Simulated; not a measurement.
# Cs2SiF6 (Fm-3m): the host for defect calculations

Aim: the runs on the perfect crystal Cs2SiF6 (Fm-3m) that a defect calculation needs first.

Main program and level: unnamed code; plane-wave PAW DFT, PBEsol; single point of the host's primitive cell on a dense mesh, in the first sound run; inputs show where later runs differ.

## (1) Set-up

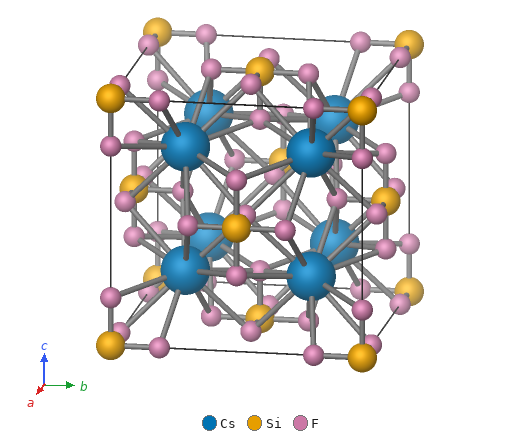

The starting structure, seen slightly off an axis (caesium blue, silicon orange, fluorine pink). This picture shows the conventional cell, with its axes. Some periodic images of atoms are drawn too.

## (2) Primitive cell on a dense mesh

A dense mesh gives the host's converged energy, against which the supercell's sampling is tested.

File dense/input.yaml:

```yaml
crystal:
  lattice:
    - [0.0, 4.4226270015, 4.4226270015]
    - [4.4226270015, 0.0, 4.4226270015]
    - [4.4226270015, 4.4226270015, 0.0]
  atoms:
    - { symbol: Cs, position: [0.75, 0.75, 0.75] }
    - { symbol: Cs, position: [0.25, 0.25, 0.25] }
    - { symbol: Si, position: [0.0, 0.0, 0.0] }
    - { symbol: F, position: [0.8069211285, 0.1930788715, 0.8069211285] }
    - { symbol: F, position: [0.1930788715, 0.1930788715, 0.8069211285] }
    - { symbol: F, position: [0.8069211285, 0.8069211285, 0.1930788715] }
    - { symbol: F, position: [0.1930788715, 0.8069211285, 0.1930788715] }
    - { symbol: F, position: [0.1930788715, 0.8069211285, 0.8069211285] }
    - { symbol: F, position: [0.8069211285, 0.1930788715, 0.1930788715] }
basis:
  ecutwfc: 420
  xc_grid: 2
hamiltonian:
  xc: pbesol
kpoints:
  mp_grid: { grid: [6, 6, 6] }
scf:
  occupations: { method: fermi_dirac, width: 0.01 }
  max_iter: 80
```

Started as:

```console
dft run input.yaml --threads 4 --pin off --max-ram 13189MiB --backend cpu --events-out ev --progress --plain --runs-dir out
```

Numbers of over 12 decimals in the logs are rounded to 6 here.

The program printed:

```text
Engine: dft, aarch64-unknown-linux-gnu
Pseudopotentials: kind: paw
Pseudopotential: Cs, paw, valence charge 9, recommended cutoff 420 eV (normal), Cs.paw
Pseudopotential: Si, paw, valence charge 4, recommended cutoff 420 eV (normal), Si.paw
Pseudopotential: F, paw, valence charge 7, recommended cutoff 420 eV (normal), F.paw
Functional definition: PBEsol
  exchange = pbesol_x
  correlation = pbesol_c
Crystal: 9 atoms, lattice volume = 173.010 Å³
Basis set: ecut = 420 eV, 3383 PW (Γ), exchange–correlation on 90×90×90 points (8 copies of the dense FFT grid, shifted against one another)
Bands: 41, of which v1, the nominal top of the filled ones, is band 32 counted from 1 (31 counted from 0)
Symmetry: 48 space group operations
Space group: Fm-3m (ITA 225), of the structure as read, at distance tolerance 5.6e-5 Å
k-points: 16 of 216
Non-local potential: Cs, projectors of the file, l = 0: 3, l = 1: 2, l = 2: 2, l = 3: 2
Non-local potential: Si, projectors of the file, l = 0: 2, l = 1: 2, l = 2: 2
Non-local potential: F, projectors of the file, l = 0: 2, l = 1: 2, l = 2: 1
PAW form: soft (Blöchl's): semilocal exchange-correlation on the pseudo side does not see the compensation charge
PAW frozen core: Cs, regenerated for the run's functional, and the local potential with it (the file was generated under x = pbe(κ = 0.804, μ = 0.219515), c = pbe(β = 0.066725))
PAW frozen core: Si, regenerated for the run's functional, and the local potential with it (the file was generated under x = pbe(κ = 0.804, μ = 0.219515), c = pbe(β = 0.066725))
PAW frozen core: F, regenerated for the run's functional, and the local potential with it (the file was generated under x = pbe(κ = 0.804, μ = 0.219515), c = pbe(β = 0.066725))
PAW one-centre angular grid: Cs, 194 points (default); XC on 64 Gauss nodes
PAW one-centre angular grid: Si, 110 points (default); XC on 64 Gauss nodes
PAW one-centre angular grid: F, 110 points (default); XC on 64 Gauss nodes
Initial density: superposition of atomic densities (neutral atoms: chi_scale 0, normalization atom), corrected by the library's trained network
Initial wavefunctions: pseudopotential atomic-orbital guess
Functional: x = pbesol(κ = 0.804, μ = 0.123457), c = pbesol(β = 0.046)
SCF iter   1: F=—  HF=-16607.888880 eV  |F-HF|=—  |Δ(HF+E_count)|=         —  Δρ=1.05e-2  dr2=1.15e-1  ethr=1.77e-3  ⟨swp⟩=8.3  Hψ=3308  notcnv=0
preconditioner: auto → Resta (q_TF=auto, 2.312 Å⁻¹)  ε∞=2.8  [insulator: Δε(μ)=7.041 eV  Ē_g=16.632 eV  σ=0.010 eV  W_gap=1.00  n_scr=26 (ndim 8)  ℏωp=22.6 eV  f_vac=0.174  D(μ)=0.00/eV (n_scr^D=0)  ε∞_Penn≈2.8]
SCF iter   2: F=—  HF=-16607.853913 eV  |F-HF|=—  |Δ(HF+E_count)|=   3.50e-2  Δρ=1.65e-3  dr2=1.65e-3  ethr=1.79e-4  ⟨swp⟩=2.1  Hψ=1351  notcnv=0  defer=52
SCF iter   3: F=—  HF=-16607.853833 eV  |F-HF|=—  |Δ(HF+E_count)|=   8.08e-5  Δρ=6.02e-4  dr2=4.21e-4  ethr=2.58e-6  ⟨swp⟩=2.0  Hψ=1207  notcnv=0  defer=20
automatic band count: iteration 3 solves 39 bands in place of 41: the levels show a gap, and the empty bands left out lie too high to hold charge; the band table lists the bands solved (type scf.n_extra_bands for more)
SCF iter   4: F=—  HF=-16607.853973 eV  |F-HF|=—  |Δ(HF+E_count)|=   1.40e-4  Δρ=9.12e-5  dr2=1.66e-5  ethr=6.58e-7  ⟨swp⟩=2.3  Hψ=1075  notcnv=0  defer=20
SCF iter   5: F=—  HF=-16607.854084 eV  |F-HF|=—  |Δ(HF+E_count)|=   1.11e-4  Δρ=1.97e-5  dr2=8.38e-7  ethr=2.59e-8  ⟨swp⟩=2.5  Hψ=1055  notcnv=0  defer=20
SCF iter   6: F=-16607.854084 eV  HF=-16607.854084 eV  |F-HF|=9.33e-9  |Δ(HF+E_count)|=   3.46e-7  Δρ=3.82e-6  dr2=3.83e-8  ethr=2.70e-10  ⟨swp⟩=2.6  Hψ=1217  notcnv=0
SCF 1 converged in 6 iterations: F = -16607.854084 eV  dr2 = 3.83e-8
  greatest PAW one-centre occupation: 0.929 electrons in one spin orbital (limit 2), on the F atom at site 6 (counted from 0), in its partial waves of l = 0
SCF converged after 6 iterations
Free energy (F): -16607.854084 eV
Harris-Foulkes:  -16607.854084 eV  (|F-HF|=9.33e-9)
Internal energy: -16607.854084 eV  (E = F + TS)
E sigma→0 (E₀):  -16607.854084 eV
Fermi energy:    4.485619 eV
--- Per-component energies (eV) ---
  E_band       = -368.707922
  E_kinetic    = 1577.360825
  E_local      = -5312.144985  (includes V_loc(G=0)·N_el)
  E_nonlocal   = 526.325731
  E_hartree    = 2097.885476
  E_xc         = -876.452351
  E_vxc        = -913.791264  (∫ρ·V_xc dr)
  E_paw        = -11628.942371  (= ΣΔE_a)
  E_vpaw       = -442.238454  (= ΣTr[D̂ρ^β])
  E_aug_tail   = 0.012077  (compensation charges beyond the density's cutoff)
  E_ewald      = -2992.473023
  E_core_change = 0.574537  (= ΣΔE_core)
  E_smearing   = -0.000000  (= −TS)
  E_closure    = 0.000000  (closes the sum)
  Σ components = -16607.854084   (vs F -16607.854084, Δ=0.00e0)
```

The job ended after 1.2 s (4 threads of Arm Neoverse V2, shared host; peak memory 0.52 GiB).

In the SCF lines HF is the Harris–Foulkes energy and dr2 the Hartree energy of the density residual, in eV; the loop may stop once dr2 is under the threshold and the program's other checks hold. Hψ counts applications of the Hamiltonian.

## (3) Self-consistent run

This step: plane-wave PAW DFT, PBEsol; single point of the defect-free supercell, a test of its k-points.

System of this step: Cs2SiF6 (Fm-3m). Symmetry: Fm-3m, No. 225, cubic system. Conventional cell: a = 8.845 Å, b = 8.845 Å, c = 8.845 Å, α = 90.00°, β = 90.00°, γ = 90.00°. Nearest to Cs lie 12 F at 3.17 Å. Si has 6 F at 1.71 Å nearest. Nearest to F lie 1 Si at 1.71 Å and 4 Cs at 3.17 Å. Farther neighbours and most contacts between anions are not listed.

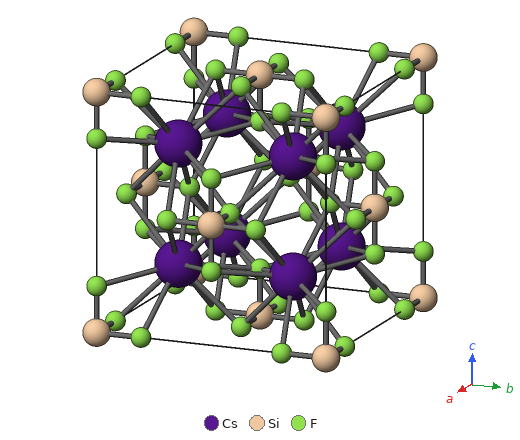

The cell of this step (caesium purple, silicon light orange, fluorine green). Some periodic images of atoms are drawn too.

File pristine.sampling/input.yaml:

```yaml
crystal:
  lattice:
    - [8.8452540031, 0.0, 0.0]
    - [0.0, 8.8452540031, 0.0]
    - [0.0, 0.0, 8.8452540031]
  atoms:
    - { symbol: Cs, position: [0.25, 0.25, 0.75] }
    - { symbol: Cs, position: [0.25, 0.75, 0.25] }
    - { symbol: Cs, position: [0.75, 0.25, 0.25] }
    - { symbol: Cs, position: [0.75, 0.75, 0.75] }
    - { symbol: Cs, position: [0.25, 0.25, 0.25] }
    - { symbol: Cs, position: [0.25, 0.75, 0.75] }
    - { symbol: Cs, position: [0.75, 0.25, 0.75] }
    - { symbol: Cs, position: [0.75, 0.75, 0.25] }
    - { symbol: Si, position: [0.0, 0.0, 0.0] }
    - { symbol: Si, position: [0.0, 0.5, 0.5] }
    - { symbol: Si, position: [0.5, 0.0, 0.5] }
    - { symbol: Si, position: [0.5, 0.5, 0.0] }
    - { symbol: F, position: [0.0, 0.3069211285, 0.5] }
    - { symbol: F, position: [0.0, 0.8069211285, 0.0] }
    - { symbol: F, position: [0.5, 0.3069211285, 0.0] }
    - { symbol: F, position: [0.5, 0.8069211285, 0.5] }
    - { symbol: F, position: [0.0, 0.0, 0.1930788715] }
    - { symbol: F, position: [0.0, 0.5, 0.6930788715] }
    - { symbol: F, position: [0.5, 0.0, 0.6930788715] }
    - { symbol: F, position: [0.5, 0.5, 0.1930788715] }
    - { symbol: F, position: [0.0, 0.0, 0.8069211285] }
    - { symbol: F, position: [0.0, 0.5, 0.3069211285] }
    - { symbol: F, position: [0.5, 0.0, 0.3069211285] }
    - { symbol: F, position: [0.5, 0.5, 0.8069211285] }
    - { symbol: F, position: [0.0, 0.1930788715, 0.0] }
    - { symbol: F, position: [0.0, 0.6930788715, 0.5] }
    - { symbol: F, position: [0.5, 0.1930788715, 0.5] }
    - { symbol: F, position: [0.5, 0.6930788715, 0.0] }
    - { symbol: F, position: [0.3069211285, 0.0, 0.5] }
    - { symbol: F, position: [0.3069211285, 0.5, 0.0] }
    - { symbol: F, position: [0.8069211285, 0.0, 0.0] }
    - { symbol: F, position: [0.8069211285, 0.5, 0.5] }
    - { symbol: F, position: [0.1930788715, 0.0, 0.0] }
    - { symbol: F, position: [0.1930788715, 0.5, 0.5] }
    - { symbol: F, position: [0.6930788715, 0.0, 0.5] }
    - { symbol: F, position: [0.6930788715, 0.5, 0.0] }
basis:
  ecutwfc: 420
  xc_grid: 2
hamiltonian:
  xc: pbesol
kpoints:
  mp_grid: { grid: [1, 1, 1], shift: [0.25, 0.25, 0.25] }
scf:
  occupations: { method: fermi_dirac, width: 0.01 }
  max_iter: 80
```

The program printed:

```text
[...]
Crystal: 36 atoms, lattice volume = 692.040 Å³
Basis set: ecut = 420 eV, 13517 PW (Γ), exchange–correlation on 120×120×120 points (8 copies of the dense FFT grid, shifted against one another)
Bands: 164, of which v1, the nominal top of the filled ones, is band 128 counted from 1 (127 counted from 0)
Symmetry: 48 space group operations
k-points: 1
[...]
SCF iter   1: F=—  HF=-66431.554096 eV  |F-HF|=—  |Δ(HF+E_count)|=         —  Δρ=1.04e-2  dr2=4.57e-1  ethr=1.77e-3  ⟨swp⟩=7.0  Hψ=763  notcnv=0  defer=9
[...]
SCF iter   6: F=-66431.417500 eV  HF=-66431.417500 eV  |F-HF|=1.10e-8  |Δ(HF+E_count)|=   1.62e-6  Δρ=6.50e-6  dr2=2.39e-7  ethr=2.70e-10  ⟨swp⟩=3.0  Hψ=292  notcnv=0
SCF 1 converged in 6 iterations: F = -66431.417500 eV  dr2 = 2.39e-7
[...]
SCF converged after 6 iterations
Free energy (F): -66431.417500 eV
[...]
Internal energy: -66431.417500 eV  (E = F + TS)
E sigma→0 (E₀):  -66431.417500 eV
Fermi energy:    4.786386 eV
[...]
```

It took 1.6 s on 4 threads; peak memory 0.89 GiB.

Numbers from this step:

```
energy over dense mesh : -3.23e-5 eV/atom
```

## (4) Defect free supercell relaxed from its symmetric sites

This cell, the one that will hold the defects, is built from the relaxed host. Its coarser k-points can move the atoms a little, so it is relaxed from the symmetric sites, as the reference for the test of stability.

This step: plane-wave PAW DFT, PBEsol; relaxation of the defect-free supercell from its symmetric sites.

pristine.symmetric/input.yaml, as its differences from pristine.sampling/input.yaml of step 3:

```diff
@@ -52 +52,12 @@
   max_iter: 80
+output:
+  forces: true
+relax:
+  f_tol: 0.01
+  max_steps: 60
+  escape_saddle: false
+checkpoint:
+  write: "../pristine.symmetric.run"
+  compress: false
+  write_wavefunctions: false
+  write_every: 100000
```

The program printed:

```text
[... repeated set-up lines and file paths are left out, and long positions are rounded to six places ...]
[...]
Crystal: 36 atoms, lattice volume = 692.040 Å³
Basis set: ecut = 420 eV, 13517 PW (Γ), exchange–correlation on 120×120×120 points (8 copies of the dense FFT grid, shifted against one another)
Bands: 164, of which v1, the nominal top of the filled ones, is band 128 counted from 1 (127 counted from 0)
Symmetry: 48 space group operations
k-points: 1
[...]
SCF iter   1: F=—  HF=-66431.554096 eV  |F-HF|=—  |Δ(HF+E_count)|=         —  Δρ=1.04e-2  dr2=4.57e-1  ethr=1.77e-3  ⟨swp⟩=7.0  Hψ=763  notcnv=0  defer=9
[...]
SCF iter   6: F=-66431.417500 eV  HF=-66431.417500 eV  |F-HF|=2.35e-8  |Δ(HF+E_count)|=   1.39e-6  Δρ=3.47e-6  dr2=1.40e-7  ethr=9.77e-10  ⟨swp⟩=4.0  Hψ=482  notcnv=0
SCF 1 converged in 6 iterations: F = -66431.417500 eV  dr2 = 1.40e-7
[...]
relax step   1: F+E_penalty+E_count = -66431.41750038 eV  Δ(F+E_penalty+E_count) = +0.000e0 eV  max|allowed force component| = 2.524e-3 eV/Å  Δτ_max = 0.0000 Å  (6 SCF iters, dr2 threshold 2.50e-6 eV, accepted)
[...]
iter 1 solved again at ethr=1.52e-10 eV; its pass at ethr=3.10e-3 eV (dr2=3.88e-7 eV) is discarded
[...]
SCF iter   3: F=-66431.417500 eV  HF=-66431.417500 eV  |F-HF|=1.69e-8  |Δ(HF+E_count)|=   3.35e-8  Δρ=3.26e-6  dr2=8.39e-8  ethr=3.91e-11  ⟨swp⟩=3.0  Hψ=480  notcnv=0
SCF 2 converged in 3 iterations: F = -66431.417500 eV  dr2 = 8.39e-8
relax step   2: F+E_penalty+E_count = -66431.41750038 eV  Δ(F+E_penalty+E_count) = -5.821e-11 eV  max|allowed force component| = 2.521e-3 eV/Å  Δτ_max = 0.0000 Å  (3 SCF iters, accepted)
SCF converged after 3 iterations
Free energy (F): -66431.417500 eV
[...]
Internal energy: -66431.417500 eV  (E = F + TS)
E sigma→0 (E₀):  -66431.417500 eV
Fermi energy:    4.786372 eV
[...]
--- Forces (eV/Å), atoms counted from 1 ---
  atom   1  Cs     0.00252068     0.00252068     0.00252068
  atom   2  Cs     0.00252068     0.00252068     0.00252068
  atom   3  Cs     0.00252068     0.00252068     0.00252068
  atom   4  Cs     0.00252068     0.00252068     0.00252068
  atom   5  Cs    -0.00252068    -0.00252068    -0.00252068
  atom   6  Cs    -0.00252068    -0.00252068    -0.00252068
  atom   7  Cs    -0.00252068    -0.00252068    -0.00252068
  atom   8  Cs    -0.00252068    -0.00252068    -0.00252068
  atom   9  Si    -0.00000000    -0.00000000    -0.00000000
  atom  10  Si    -0.00000000    -0.00000000    -0.00000000
  atom  11  Si    -0.00000000    -0.00000000    -0.00000000
  atom  12  Si    -0.00000000    -0.00000000    -0.00000000
  atom  13  F      0.00030729    -0.00039405     0.00030729
  atom  14  F      0.00030729    -0.00039405     0.00030729
  atom  15  F      0.00030729    -0.00039405     0.00030729
  atom  16  F      0.00030729    -0.00039405     0.00030729
  atom  17  F     -0.00030729    -0.00030729     0.00039405
  atom  18  F     -0.00030729    -0.00030729     0.00039405
  atom  19  F     -0.00030729    -0.00030729     0.00039405
  atom  20  F     -0.00030729    -0.00030729     0.00039405
  atom  21  F      0.00030729     0.00030729    -0.00039405
  atom  22  F      0.00030729     0.00030729    -0.00039405
  atom  23  F      0.00030729     0.00030729    -0.00039405
  atom  24  F      0.00030729     0.00030729    -0.00039405
  atom  25  F     -0.00030729     0.00039405    -0.00030729
  atom  26  F     -0.00030729     0.00039405    -0.00030729
  atom  27  F     -0.00030729     0.00039405    -0.00030729
  atom  28  F     -0.00030729     0.00039405    -0.00030729
  atom  29  F     -0.00039405     0.00030729     0.00030729
  atom  30  F     -0.00039405     0.00030729     0.00030729
  atom  31  F     -0.00039405     0.00030729     0.00030729
  atom  32  F     -0.00039405     0.00030729     0.00030729
  atom  33  F      0.00039405    -0.00030729    -0.00030729
  atom  34  F      0.00039405    -0.00030729    -0.00030729
  atom  35  F      0.00039405    -0.00030729    -0.00030729
  atom  36  F      0.00039405    -0.00030729    -0.00030729
  max |Σ_I F_I| component: 2.17e-18 eV/Å
--- Relaxed structure (2 steps of the walk, 2 accepted, 0 SCFs on fresh bases) ---
  F+E_penalty+E_count = -66431.41750038 eV   max|allowed force component| = 2.521e-3 eV/Å
  atoms:
    - { symbol: Cs, position: [0.25, 0.25, 0.750000] }
    - { symbol: Cs, position: [0.25, 0.750000, 0.25] }
    - { symbol: Cs, position: [0.750000, 0.25, 0.25] }
    - { symbol: Cs, position: [0.750000, 0.750000, 0.750000] }
    - { symbol: Cs, position: [0.25, 0.25, 0.25] }
    - { symbol: Cs, position: [0.25, 0.750000, 0.750000] }
    - { symbol: Cs, position: [0.750000, 0.25, 0.750000] }
    - { symbol: Cs, position: [0.750000, 0.750000, 0.25] }
    - { symbol: Si, position: [0.0, 0.0, 0.0] }
    - { symbol: Si, position: [0.0, 0.5, 0.5] }
    - { symbol: Si, position: [0.5, 0.0, 0.5] }
    - { symbol: Si, position: [0.5, 0.5, 0.0] }
    - { symbol: F, position: [0.0, 0.3069211285, 0.5] }
    - { symbol: F, position: [0.0, 0.8069211285, 0.0] }
    - { symbol: F, position: [0.5, 0.3069211285, 0.0] }
    - { symbol: F, position: [0.5, 0.8069211285, 0.5] }
    - { symbol: F, position: [0.0, 0.0, 0.1930788715] }
    - { symbol: F, position: [0.0, 0.5, 0.6930788715] }
    - { symbol: F, position: [0.5, 0.0, 0.6930788715] }
    - { symbol: F, position: [0.5, 0.5, 0.1930788715] }
    - { symbol: F, position: [0.0, 0.0, 0.8069211285] }
    - { symbol: F, position: [0.0, 0.5, 0.3069211285] }
    - { symbol: F, position: [0.5, 0.0, 0.3069211285] }
    - { symbol: F, position: [0.5, 0.5, 0.8069211285] }
    - { symbol: F, position: [0.0, 0.1930788715, 0.0] }
    - { symbol: F, position: [0.0, 0.6930788715, 0.5] }
    - { symbol: F, position: [0.5, 0.1930788715, 0.5] }
    - { symbol: F, position: [0.5, 0.6930788715, 0.0] }
    - { symbol: F, position: [0.3069211285, 0.0, 0.5] }
    - { symbol: F, position: [0.3069211285, 0.5, 0.0] }
    - { symbol: F, position: [0.8069211285, 0.0, 0.0] }
    - { symbol: F, position: [0.8069211285, 0.5, 0.5] }
    - { symbol: F, position: [0.1930788715, 0.0, 0.0] }
    - { symbol: F, position: [0.1930788715, 0.5, 0.5] }
    - { symbol: F, position: [0.6930788715, 0.0, 0.5] }
    - { symbol: F, position: [0.6930788715, 0.5, 0.0] }
```

Wall time 3.1 s (4 threads); peak memory 0.9 GiB.

Hardly anything moved in the relaxation; the energy changed by under 0.2 meV an atom.

(Part 1 of 2 ends here.)

[Logs are printed without paths, hosts, clocks, repeated set-up lines and the standing remarks that a program may print on its own settings, such as how far it seeks lower states.]

[Hosts, paths, dates, database ids (printed as entryN), source tags and the programs' standing remarks are cut or masked in the printed files.]

[Runs of the host that timed out are not shown.]

[For some hosts the program warned that the k-mesh of the response run may be too coarse for force constants and the static dielectric constant; such warnings are not always shown.]
